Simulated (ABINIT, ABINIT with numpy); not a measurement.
# BP (scaled on purpose to 0.92 of the tabulated volume): electron–phonon self-energy of the band edges in ABINIT, part 2 of 2

Wanted: Fan–Migdal and Debye–Waller terms at the band edges of BP (scaled on purpose to 0.92 of the tabulated volume), and their convergence with the wavevector mesh.

ABINIT 10.8.3; DFT LDA, scalar-relativistic, plane waves, PseudoDojo norm-conserving pseudopotentials.

So far. Step 3 (Phonons and first-order potentials): The ε∞ is isotropic, 9.45. Step 6 (The electron–phonon self-energy, k-mesh 8×8×8, fine …): On the mass shell the zero-point shift moves by +6 meV from the mesh before. The band edge has moved to another point of the mesh, so part of the change comes from another state.

**7. Self-energy, k-mesh 16×16×16, fine mesh 16×16×16**

A denser mesh for the sum, with the potentials interpolated from the coarse one.

Contents of eph_q16.abi:

```
# electron-phonon self-energy
optdriver 7
eph_task 4
getddb_filepath "merged_DDB"
getdvdb_filepath "merged_DVDB"
getwfk_filepath "nscf16_14o_WFK"
getpot_filepath "gso_POT"
ddb_ngqpt 4 4 4
eph_ngqpt_fine 16 16 16
eph_stern 1
eph_intmeth 1
zcut 0.01 eV
tmesh 0.0 100.0 9
gw_qprange 0
symsigma 1
eph_frohl_ntheta 12
nfreqsp 241
freqspmax 2.4 eV
prtphdos 0
mixprec 1
boxcutmin 1.1
tolwfr 1.0d-14

# basis, mesh and filling
ecut 38.0
ngkpt 16 16 16
nshiftk 1
shiftk 0.0 0.0 0.0
istwfk *1
occopt 1
nband 14
nstep 100
diemac 9.0
prtebands 0
prtgsr 0

# cell and atoms
acell 3*1.0 Angstrom
rprim 
    -2.206804047 0.0 2.206804047
    0.0 2.206804047 2.206804047
    -2.206804047 2.206804047 0.0
ntypat 2
znucl 5 15
natom 2
typat 1 2
xred 
    0.0 0.0 0.0
    0.25 0.25 0.25
pp_dirpath "./pseudo"
pseudos "B.upf, P.upf"
```

Run with:

```
> OMP_NUM_THREADS=1 mpirun -n 4 abinit eph_q16.abi > eph_q16.log
```

Numbers of over 12 decimals in the logs are rounded to 6 here.

The log of the run:

```text
- input  file    -> eph_q16.abi
- output file    -> eph_q16.abo
- root for input  files -> eph_q16i
- root for output files -> eph_q16o

 Symmetries : space group F-4 3 m (#216); Bravais cF (face-center cubic)
================================================================================
 Values of the parameters that define the memory need of the present run
     intxc =       0    ionmov =       0      iscf =       7    lmnmax =       6
     lnmax =       6     mgfft =      18  mpssoang =       3    mqgrid =    3001
[...]
tolwfr      1.00000000E-14
            tmesh      0.00000000E+00  1.00000000E+02  9.00000000E+00
            typat      1  2
           xangst      0.0000000000E+00  0.0000000000E+00  0.0000000000E+00
[...]
xcart      0.0000000000E+00  0.0000000000E+00  0.0000000000E+00
                      -2.0851276312E+00  2.0851276312E+00  2.0851276312E+00
             xred      0.0000000000E+00  0.0000000000E+00  0.0000000000E+00
                       2.5000000000E-01  2.5000000000E-01  2.5000000000E-01
             zcut      3.67493222E-04 Hartree
            znucl        5.00000   15.00000

================================================================================
```

It took 61 s on 4 MPI ranks of Arm Neoverse V1, shared host; peak memory 0.11 GiB; 4.1 min of CPU time.

Bands 1 to 4 are filled; E_QP and Z are left blank where the level sits near a pole and the linearised equation fails. Self energy, by row:

| T (K) | k1 | k2 | k3 | band | E_KS (eV) | E_QP (eV) | E_QP - E_KS (eV) | Re Sigma(E_KS) (eV) | Im Sigma(E_KS) (eV) | Z | Fan-Migdal (eV) | Debye-Waller (eV) |
| --- | --- | --- | --- | --- | --- | --- | --- | --- | --- | --- | --- | --- |
| 0 | 0 | 0 | 0 | 2 | 8.261 | 8.316 | 0.055 | 0.059 | -0.001 | 0.927 | -0.741 | 0.801 |
| 0 | 0 | 0 | 0 | 3 | 8.261 | 8.316 | 0.055 | 0.059 | -0.001 | 0.927 | -0.741 | 0.801 |
| 0 | 0 | 0 | 0 | 4 | 8.261 | 8.316 | 0.055 | 0.059 | -0.001 | 0.927 | -0.741 | 0.801 |
| 0 | 0 | 0 | 0 | 5 | 11.79 | 11.78 | -0.011 | -0.014 | -0.09 | 0.768 | -0.414 | 0.401 |
| 0 | 0 | 0 | 0 | 6 | 11.79 | 11.78 | -0.011 | -0.014 | -0.09 | 0.768 | -0.414 | 0.401 |
| 0 | 0 | 0 | 0 | 7 | 11.79 | 11.78 | -0.011 | -0.014 | -0.09 | 0.768 | -0.414 | 0.401 |
| 300 | 0 | 0 | 0 | 2 | 8.261 | 8.323 | 0.062 | 0.069 | -0.001 | 0.899 | -1.068 | 1.137 |
| 300 | 0 | 0 | 0 | 3 | 8.261 | 8.323 | 0.062 | 0.069 | -0.001 | 0.899 | -1.068 | 1.137 |
| 300 | 0 | 0 | 0 | 4 | 8.261 | 8.323 | 0.062 | 0.069 | -0.001 | 0.899 | -1.068 | 1.137 |
| 300 | 0 | 0 | 0 | 5 | 11.79 | - | - | -0.017 | -0.106 | - | -0.614 | 0.597 |
| 300 | 0 | 0 | 0 | 6 | 11.79 | - | - | -0.017 | -0.106 | - | -0.614 | 0.597 |
| 300 | 0 | 0 | 0 | 7 | 11.79 | - | - | -0.017 | -0.106 | - | -0.614 | 0.597 |
| 600 | 0 | 0 | 0 | 2 | 8.261 | 8.339 | 0.078 | 0.097 | -0.004 | 0.8 | -1.72 | 1.818 |
| 600 | 0 | 0 | 0 | 3 | 8.261 | 8.339 | 0.078 | 0.097 | -0.004 | 0.8 | -1.72 | 1.818 |
| 600 | 0 | 0 | 0 | 4 | 8.261 | 8.339 | 0.078 | 0.097 | -0.004 | 0.8 | -1.72 | 1.818 |
| 600 | 0 | 0 | 0 | 5 | 11.79 | - | - | -0.027 | -0.156 | - | -1.01 | 0.983 |
| 600 | 0 | 0 | 0 | 6 | 11.79 | - | - | -0.027 | -0.156 | - | -1.01 | 0.983 |
| 600 | 0 | 0 | 0 | 7 | 11.79 | - | - | -0.027 | -0.156 | - | -1.01 | 0.983 |
| 0 | 0.4375 | 0.4375 | 0 | 3 | 3.953 | 3.943 | -0.009 | -0.015 | -0.024 | 0.625 | -0.514 | 0.499 |
| 0 | 0.4375 | 0.4375 | 0 | 4 | 3.953 | 3.943 | -0.009 | -0.015 | -0.024 | 0.625 | -0.514 | 0.499 |
| 0 | 0.4375 | 0.4375 | 0 | 5 | 9.36 | 9.321 | -0.04 | -0.042 | 0 | 0.955 | -0.196 | 0.154 |
| 300 | 0.4375 | 0.4375 | 0 | 3 | 3.953 | 3.951 | -0.002 | -0.003 | -0.034 | 0.617 | -0.717 | 0.714 |
| 300 | 0.4375 | 0.4375 | 0 | 4 | 3.953 | 3.951 | -0.002 | -0.003 | -0.034 | 0.617 | -0.717 | 0.714 |
| 300 | 0.4375 | 0.4375 | 0 | 5 | 9.36 | 9.315 | -0.046 | -0.049 | -0.001 | 0.943 | -0.285 | 0.237 |
| 600 | 0.4375 | 0.4375 | 0 | 3 | 3.953 | 3.961 | 0.008 | 0.013 | -0.059 | 0.619 | -1.133 | 1.146 |
| 600 | 0.4375 | 0.4375 | 0 | 4 | 3.953 | 3.961 | 0.008 | 0.013 | -0.059 | 0.619 | -1.133 | 1.146 |
| 600 | 0.4375 | 0.4375 | 0 | 5 | 9.36 | 9.296 | -0.064 | -0.069 | -0.002 | 0.932 | -0.465 | 0.397 |

Non-adiabatic Allen-Heine-Cardona theory, fixed cell. Table of shift of the fundamental gap, on the mass shell by temperature:

| temperature (K) | shift of the fundamental gap, on the mass shell (meV) |
| --- | --- |
| 0 | -101 |
| 100 | -102 |
| 200 | -107 |
| 300 | -118 |
| 400 | -131 |
| 500 | -148 |
| 600 | -166 |
| 700 | -186 |
| 800 | -206 |

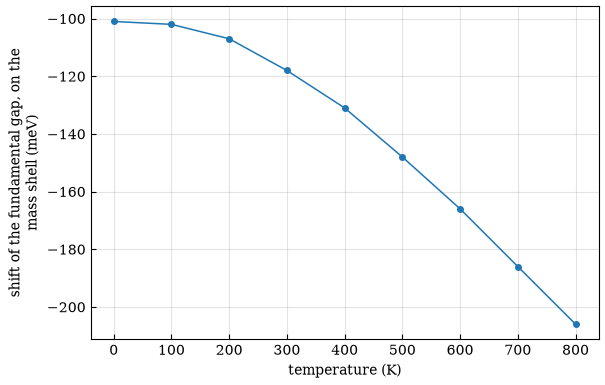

Shift of the fundamental gap, on the mass shell, plotted against temperature.

On the mass shell the zero-point shift moves by +5 meV from the mesh before. The band edge has moved to another point of the mesh, so part of the change comes from another state.

**8. Bands for the sum, k-mesh 24×24×24**

Against step 4, at the same geometry, the k-mesh changes.

Contents of nscf24_14.abi:

```
# bands on the mesh of the sum
iscf -2
getden_filepath "gso_DEN"
tolwfr 1.0d-16
nbdbuf 4
prtwf 1

# basis, mesh and filling
ecut 38.0
ngkpt 24 24 24
nshiftk 1
shiftk 0.0 0.0 0.0
istwfk *1
occopt 1
nband 18
nstep 100
diemac 9.0
prtebands 0
prtgsr 0

# cell and atoms
acell 3*1.0 Angstrom
rprim 
    -2.206804047 0.0 2.206804047
    0.0 2.206804047 2.206804047
    -2.206804047 2.206804047 0.0
ntypat 2
znucl 5 15
natom 2
typat 1 2
xred 
    0.0 0.0 0.0
    0.25 0.25 0.25
pp_dirpath "./pseudo"
pseudos "B.upf, P.upf"
```

The mesh is denser.

Run with:

```
> OMP_NUM_THREADS=1 mpirun -n 4 abinit nscf24_14.abi > nscf24_14.log
```

The log of the run:

```text
- input  file    -> nscf24_14.abi
- output file    -> nscf24_14.abo
- root for input  files -> nscf24_14i
- root for output files -> nscf24_14o

 Symmetries : space group F-4 3 m (#216); Bravais cF (face-center cubic)
================================================================================
 Values of the parameters that define the memory need of the present run
     intxc =       0    ionmov =       0      iscf =      -2    lmnmax =       6
     lnmax =       6     mgfft =      36  mpssoang =       3    mqgrid =    3001
[...]
[...]
                       outvars : Printing only first  50 k-points.
           xangst      0.0000000000E+00  0.0000000000E+00  0.0000000000E+00
[...]
xcart      0.0000000000E+00  0.0000000000E+00  0.0000000000E+00
                      -2.0851276312E+00  2.0851276312E+00  2.0851276312E+00
             xred      0.0000000000E+00  0.0000000000E+00  0.0000000000E+00
                       2.5000000000E-01  2.5000000000E-01  2.5000000000E-01
            znucl        5.00000   15.00000

================================================================================
```

It took 76 s on 4 MPI ranks; peak memory 0.11 GiB.

This step gave:

| Item | Value |
| --- | --- |
| gap on the mesh of this run | 1.095 eV |

Against step 4 (now k-mesh 24×24×24), the gap on the mesh of this run goes from 1.17 eV to 1.09 eV.

**9. The electron–phonon self-energy, k-mesh 24×24×24, fine mesh 24×24×24**

A denser mesh for the sum, with the potentials interpolated from the coarse one.

eph_q24.abi, as its differences from eph_q16.abi of step 7:

```diff
@@ -5,6 +5,6 @@
 getdvdb_filepath "merged_DVDB"
-getwfk_filepath "nscf16_14o_WFK"
+getwfk_filepath "nscf24_14o_WFK"
 getpot_filepath "gso_POT"
 ddb_ngqpt 4 4 4
-eph_ngqpt_fine 16 16 16
+eph_ngqpt_fine 24 24 24
 eph_stern 1
@@ -25,3 +25,3 @@
 ecut 38.0
-ngkpt 16 16 16
+ngkpt 24 24 24
 nshiftk 1
```

Run with:

```
> OMP_NUM_THREADS=1 mpirun -n 4 abinit eph_q24.abi > eph_q24.log
```

The log of the run:

```text
- input  file    -> eph_q24.abi
- output file    -> eph_q24.abo
- root for input  files -> eph_q24i
- root for output files -> eph_q24o

 Symmetries : space group F-4 3 m (#216); Bravais cF (face-center cubic)
================================================================================
 Values of the parameters that define the memory need of the present run
     intxc =       0    ionmov =       0      iscf =       7    lmnmax =       6
     lnmax =       6     mgfft =      18  mpssoang =       3    mqgrid =    3001
[...]
tolwfr      1.00000000E-14
            tmesh      0.00000000E+00  1.00000000E+02  9.00000000E+00
            typat      1  2
           xangst      0.0000000000E+00  0.0000000000E+00  0.0000000000E+00
[...]
xcart      0.0000000000E+00  0.0000000000E+00  0.0000000000E+00
                      -2.0851276312E+00  2.0851276312E+00  2.0851276312E+00
             xred      0.0000000000E+00  0.0000000000E+00  0.0000000000E+00
                       2.5000000000E-01  2.5000000000E-01  2.5000000000E-01
             zcut      3.67493222E-04 Hartree
            znucl        5.00000   15.00000

================================================================================
```

Wall time 3 min (4 MPI ranks); peak memory 0.16 GiB; 12 min of CPU time.

Bands 1 to 4 are filled; E_QP and Z are left blank where the level sits near a pole and the linearised equation fails. Self energy, by row:

| T (K) | k1 | k2 | k3 | band | E_KS (eV) | E_QP (eV) | E_QP - E_KS (eV) | Re Sigma(E_KS) (eV) | Im Sigma(E_KS) (eV) | Z | Fan-Migdal (eV) | Debye-Waller (eV) |
| --- | --- | --- | --- | --- | --- | --- | --- | --- | --- | --- | --- | --- |
| 0 | 0 | 0 | 0 | 2 | 8.261 | 8.316 | 0.055 | 0.059 | -0.001 | 0.927 | -0.742 | 0.801 |
| 0 | 0 | 0 | 0 | 3 | 8.261 | 8.316 | 0.055 | 0.059 | -0.001 | 0.927 | -0.742 | 0.801 |
| 0 | 0 | 0 | 0 | 4 | 8.261 | 8.316 | 0.055 | 0.059 | -0.001 | 0.927 | -0.742 | 0.801 |
| 0 | 0 | 0 | 0 | 5 | 11.79 | - | - | -0.03 | -0.066 | - | -0.431 | 0.401 |
| 0 | 0 | 0 | 0 | 6 | 11.79 | - | - | -0.03 | -0.066 | - | -0.431 | 0.401 |
| 0 | 0 | 0 | 0 | 7 | 11.79 | - | - | -0.03 | -0.066 | - | -0.431 | 0.401 |
| 300 | 0 | 0 | 0 | 2 | 8.261 | 8.324 | 0.063 | 0.07 | -0.001 | 0.897 | -1.079 | 1.149 |
| 300 | 0 | 0 | 0 | 3 | 8.261 | 8.324 | 0.063 | 0.07 | -0.001 | 0.897 | -1.079 | 1.149 |
| 300 | 0 | 0 | 0 | 4 | 8.261 | 8.324 | 0.063 | 0.07 | -0.001 | 0.897 | -1.079 | 1.149 |
| 300 | 0 | 0 | 0 | 5 | 11.79 | - | - | -0.031 | -0.08 | - | -0.635 | 0.604 |
| 300 | 0 | 0 | 0 | 6 | 11.79 | - | - | -0.031 | -0.08 | - | -0.635 | 0.604 |
| 300 | 0 | 0 | 0 | 7 | 11.79 | - | - | -0.031 | -0.08 | - | -0.635 | 0.604 |
| 600 | 0 | 0 | 0 | 2 | 8.261 | 8.343 | 0.082 | 0.1 | -0.002 | 0.82 | -1.742 | 1.842 |
| 600 | 0 | 0 | 0 | 3 | 8.261 | 8.343 | 0.082 | 0.1 | -0.002 | 0.82 | -1.742 | 1.842 |
| 600 | 0 | 0 | 0 | 4 | 8.261 | 8.343 | 0.082 | 0.1 | -0.002 | 0.82 | -1.742 | 1.842 |
| 600 | 0 | 0 | 0 | 5 | 11.79 | - | - | -0.038 | -0.116 | - | -1.035 | 0.997 |
| 600 | 0 | 0 | 0 | 6 | 11.79 | - | - | -0.038 | -0.116 | - | -1.035 | 0.997 |
| 600 | 0 | 0 | 0 | 7 | 11.79 | - | - | -0.038 | -0.116 | - | -1.035 | 0.997 |
| 0 | 0.4167 | 0.4167 | 0 | 3 | 4.026 | 4.03 | 0.004 | 0.007 | -0.038 | 0.639 | -0.496 | 0.502 |
| 0 | 0.4167 | 0.4167 | 0 | 4 | 4.026 | 4.03 | 0.004 | 0.007 | -0.038 | 0.639 | -0.496 | 0.502 |
| 0 | 0.4167 | 0.4167 | 0 | 5 | 9.356 | 9.316 | -0.04 | -0.042 | 0 | 0.958 | -0.216 | 0.174 |
| 300 | 0.4167 | 0.4167 | 0 | 3 | 4.026 | 4.033 | 0.008 | 0.013 | -0.05 | 0.579 | -0.712 | 0.725 |
| 300 | 0.4167 | 0.4167 | 0 | 4 | 4.026 | 4.033 | 0.008 | 0.013 | -0.05 | 0.579 | -0.712 | 0.725 |
| 300 | 0.4167 | 0.4167 | 0 | 5 | 9.356 | 9.31 | -0.046 | -0.049 | -0.001 | 0.948 | -0.316 | 0.268 |
| 600 | 0.4167 | 0.4167 | 0 | 3 | 4.026 | - | - | 0.021 | -0.08 | - | -1.147 | 1.167 |
| 600 | 0.4167 | 0.4167 | 0 | 4 | 4.026 | - | - | 0.021 | -0.08 | - | -1.147 | 1.167 |
| 600 | 0.4167 | 0.4167 | 0 | 5 | 9.356 | 9.29 | -0.067 | -0.069 | -0.003 | 0.966 | -0.516 | 0.447 |

Non-adiabatic Allen-Heine-Cardona theory, fixed cell. Shift of the fundamental gap, on the mass shell against temperature:

| temperature (K) | shift of the fundamental gap, on the mass shell (meV) |
| --- | --- |
| 0 | -101 |
| 100 | -102 |
| 200 | -108 |
| 300 | -119 |
| 400 | -132 |
| 500 | -150 |
| 600 | -169 |
| 700 | -189 |
| 800 | -211 |

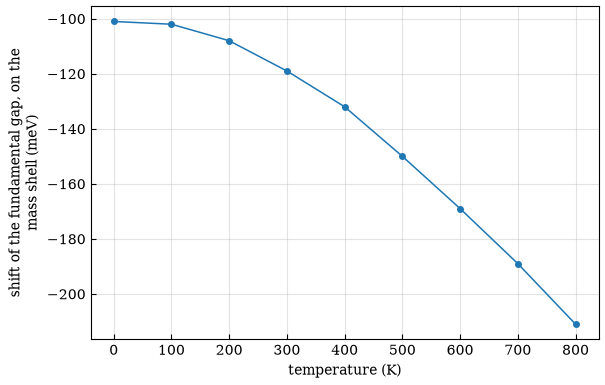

Shift of the fundamental gap, on the mass shell, plotted against temperature.

On the mass shell the zero-point shift moves by +0 meV from the mesh before. The band edge has moved to another point of the mesh, so part of the change comes from another state.

**10. Self-energy on 24×24×24, no Fröhlich term, k-mesh 24×24×24, fine mesh 24×24×24**

eph_q24-nofrohl.abi, as its differences from eph_q24.abi of step 9:

```diff
@@ -15,3 +15,3 @@
 symsigma 1
-eph_frohl_ntheta 12
+eph_frohl_ntheta 0
 nfreqsp 241
```

Run with:

```
> OMP_NUM_THREADS=1 mpirun -n 4 abinit eph_q24-nofrohl.abi > eph_q24-nofrohl.log
```

The log of the run:

```text
- input  file    -> eph_q24-nofrohl.abi
- output file    -> eph_q24-nofrohl.abo
- root for input  files -> eph_q24-nofrohli
- root for output files -> eph_q24-nofrohlo

 Symmetries : space group F-4 3 m (#216); Bravais cF (face-center cubic)
================================================================================
 Values of the parameters that define the memory need of the present run
     intxc =       0    ionmov =       0      iscf =       7    lmnmax =       6
     lnmax =       6     mgfft =      18  mpssoang =       3    mqgrid =    3001
[...]
tolwfr      1.00000000E-14
            tmesh      0.00000000E+00  1.00000000E+02  9.00000000E+00
            typat      1  2
           xangst      0.0000000000E+00  0.0000000000E+00  0.0000000000E+00
[...]
xcart      0.0000000000E+00  0.0000000000E+00  0.0000000000E+00
                      -2.0851276312E+00  2.0851276312E+00  2.0851276312E+00
             xred      0.0000000000E+00  0.0000000000E+00  0.0000000000E+00
                       2.5000000000E-01  2.5000000000E-01  2.5000000000E-01
             zcut      3.67493222E-04 Hartree
            znucl        5.00000   15.00000

================================================================================
```

Elapsed: 2.9 min, on 4 MPI ranks; peak memory 0.16 GiB.

Numbers from this step:

```yaml
zero_point_shift_linearised: -94 meV
zero_point_shift_on_the_mass_shell: -100 meV
conduction_shift: -41 meV, on the mass shell, 0 K
gap_shift_at_300_k: -117 meV
```

Bands 1 to 4 are filled; E_QP and Z are left blank where the level sits near a pole and the linearised equation fails. Self energy, by row:

| T (K) | k1 | k2 | k3 | band | E_KS (eV) | E_QP (eV) | E_QP - E_KS (eV) | Re Sigma(E_KS) (eV) | Im Sigma(E_KS) (eV) | Z | Fan-Migdal (eV) | Debye-Waller (eV) |
| --- | --- | --- | --- | --- | --- | --- | --- | --- | --- | --- | --- | --- |
| 0 | 0 | 0 | 0 | 2 | 8.261 | 8.316 | 0.055 | 0.059 | -0.001 | 0.927 | -0.742 | 0.801 |
| 0 | 0 | 0 | 0 | 3 | 8.261 | 8.316 | 0.055 | 0.059 | -0.001 | 0.927 | -0.742 | 0.801 |
| 0 | 0 | 0 | 0 | 4 | 8.261 | 8.316 | 0.055 | 0.059 | -0.001 | 0.927 | -0.742 | 0.801 |
| 0 | 0 | 0 | 0 | 5 | 11.79 | - | - | -0.029 | -0.066 | - | -0.43 | 0.401 |
| 0 | 0 | 0 | 0 | 6 | 11.79 | - | - | -0.029 | -0.066 | - | -0.43 | 0.401 |
| 0 | 0 | 0 | 0 | 7 | 11.79 | - | - | -0.029 | -0.066 | - | -0.43 | 0.401 |
| 300 | 0 | 0 | 0 | 2 | 8.261 | 8.323 | 0.062 | 0.069 | -0.001 | 0.897 | -1.08 | 1.149 |
| 300 | 0 | 0 | 0 | 3 | 8.261 | 8.323 | 0.062 | 0.069 | -0.001 | 0.897 | -1.08 | 1.149 |
| 300 | 0 | 0 | 0 | 4 | 8.261 | 8.323 | 0.062 | 0.069 | -0.001 | 0.897 | -1.08 | 1.149 |
| 300 | 0 | 0 | 0 | 5 | 11.79 | - | - | -0.03 | -0.08 | - | -0.635 | 0.604 |
| 300 | 0 | 0 | 0 | 6 | 11.79 | - | - | -0.03 | -0.08 | - | -0.635 | 0.604 |
| 300 | 0 | 0 | 0 | 7 | 11.79 | - | - | -0.03 | -0.08 | - | -0.635 | 0.604 |
| 600 | 0 | 0 | 0 | 2 | 8.261 | 8.343 | 0.082 | 0.099 | -0.002 | 0.82 | -1.742 | 1.842 |
| 600 | 0 | 0 | 0 | 3 | 8.261 | 8.343 | 0.082 | 0.099 | -0.002 | 0.82 | -1.742 | 1.842 |
| 600 | 0 | 0 | 0 | 4 | 8.261 | 8.343 | 0.082 | 0.099 | -0.002 | 0.82 | -1.742 | 1.842 |
| 600 | 0 | 0 | 0 | 5 | 11.79 | - | - | -0.038 | -0.116 | - | -1.035 | 0.997 |
| 600 | 0 | 0 | 0 | 6 | 11.79 | - | - | -0.038 | -0.116 | - | -1.035 | 0.997 |
| 600 | 0 | 0 | 0 | 7 | 11.79 | - | - | -0.038 | -0.116 | - | -1.035 | 0.997 |
| 0 | 0.4167 | 0.4167 | 0 | 3 | 4.026 | 4.029 | 0.004 | 0.006 | -0.038 | 0.639 | -0.497 | 0.502 |
| 0 | 0.4167 | 0.4167 | 0 | 4 | 4.026 | 4.029 | 0.004 | 0.006 | -0.038 | 0.639 | -0.497 | 0.502 |
| 0 | 0.4167 | 0.4167 | 0 | 5 | 9.356 | 9.317 | -0.039 | -0.041 | 0 | 0.958 | -0.215 | 0.174 |
| 300 | 0.4167 | 0.4167 | 0 | 3 | 4.026 | 4.033 | 0.007 | 0.013 | -0.05 | 0.579 | -0.712 | 0.725 |
| 300 | 0.4167 | 0.4167 | 0 | 4 | 4.026 | 4.033 | 0.007 | 0.013 | -0.05 | 0.579 | -0.712 | 0.725 |
| 300 | 0.4167 | 0.4167 | 0 | 5 | 9.356 | 9.311 | -0.045 | -0.048 | -0.001 | 0.948 | -0.315 | 0.268 |
| 600 | 0.4167 | 0.4167 | 0 | 3 | 4.026 | - | - | 0.02 | -0.08 | - | -1.147 | 1.167 |
| 600 | 0.4167 | 0.4167 | 0 | 4 | 4.026 | - | - | 0.02 | -0.08 | - | -1.147 | 1.167 |
| 600 | 0.4167 | 0.4167 | 0 | 5 | 9.356 | 9.29 | -0.066 | -0.068 | -0.003 | 0.966 | -0.515 | 0.447 |

Non-adiabatic Allen-Heine-Cardona theory, fixed cell. Shift of the fundamental gap, on the mass shell against temperature:

| temperature (K) | shift of the fundamental gap, on the mass shell (meV) |
| --- | --- |
| 0 | -100 |
| 100 | -102 |
| 200 | -107 |
| 300 | -117 |
| 400 | -132 |
| 500 | -149 |
| 600 | -167 |
| 700 | -189 |
| 800 | -209 |

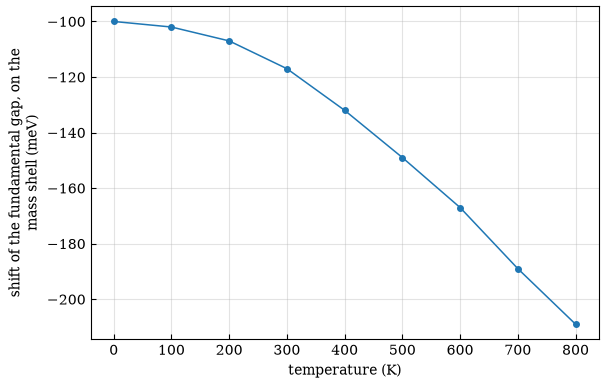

Shift of the fundamental gap, on the mass shell against temperature.

This run: without the analytic Froehlich term at the zone centre.

Side by side:

| quantity | this run | reference run on the same mesh | difference |
| --- | --- | --- | --- |
| zero-point shift on the mass shell (meV) | -100 | -101 | 1 |
| conduction shift (meV, on the mass shell, 0 K) | -41 | -42 | 1 |
| gap shift at 300 K (meV) | -117 | -119 | 2 |

**11. Convergence with the mesh**

This step: DFT LDA, scalar-relativistic, plane waves, PseudoDojo norm-conserving pseudopotentials (ABINIT with numpy post-processing).

Hardware: a CPU of Arm Neoverse V1, shared host.

Fundamental gap on each mesh; potentials interpolated from the coarse mesh. Series, by row:

| mesh of the sum | Kohn-Sham gap (eV) | zero-point shift, linearised quasiparticle equation (meV) | zero-point shift on the mass shell (meV) | the same without the Froehlich term at the zone centre (meV) | shift at 300 K on the mass shell (meV) | CPU time with the phonons (s) |
| --- | --- | --- | --- | --- | --- | --- |
| 4x4x4 | 1.166 | -82 | -112 | -149 | -120 | 3183 |
| 8x8x8 | 1.147 | -96 | -106 | -108 | -120 | 3231 |
| 16x16x16 | 1.099 | -95 | -101 | -100 | -118 | 3504 |
| 24x24x24 | 1.095 | -95 | -101 | -100 | -119 | 4167 |

**12. Results**

```
Kohn–Sham gap                                     : 1.09 eV
zero-point shift of the gap, 4×4×4 wavevectors    : -112 meV on the mass shell, -82 meV linearised
zero-point shift of the gap, 8×8×8 wavevectors    : -106 meV on the mass shell, -96 meV linearised
zero-point shift of the gap, 16×16×16 wavevectors : -101 meV on the mass shell, -95 meV linearised
zero-point shift of the gap, 24×24×24 wavevectors : -101 meV on the mass shell, -95 meV linearised
shift at 300 K, densest mesh                      : -119 meV
```

Zero-point motion shifts the gap of BP (scaled on purpose to 0.92 of the tabulated volume) by -101 meV on the densest mesh, 9 % of the Kohn–Sham gap, and heating to 300 K adds -18 meV. The cell is of space group F-43m, at a pressure of 9 GPa at this level. On the densest mesh the valence top moves by +59 meV and the conduction bottom by -42 meV at 0 K. The last refinement of the mesh changed the shift by +0 meV, which is small against the shift. On the 4×4×4, 8×8×8 and 16×16×16 mesh the band edge falls on another point than on the densest one, so the state is not quite the same. Thermal expansion and anharmonic terms are left out, and cutoffs and meshes are modest. On the mass shell means the self-energy taken at the Kohn–Sham level; linearised means that value times the weight Z.

[Launcher and loader lines and one remark on files are left out of these logs.]

[Logs are printed without paths, hosts, clocks, repeated set-up lines and the standing remarks that a program may print on its own settings, such as how far it seeks lower states.]

[Hosts, paths, dates, database ids (printed as entryN), source tags and the programs' standing remarks are cut or masked in the printed files.]
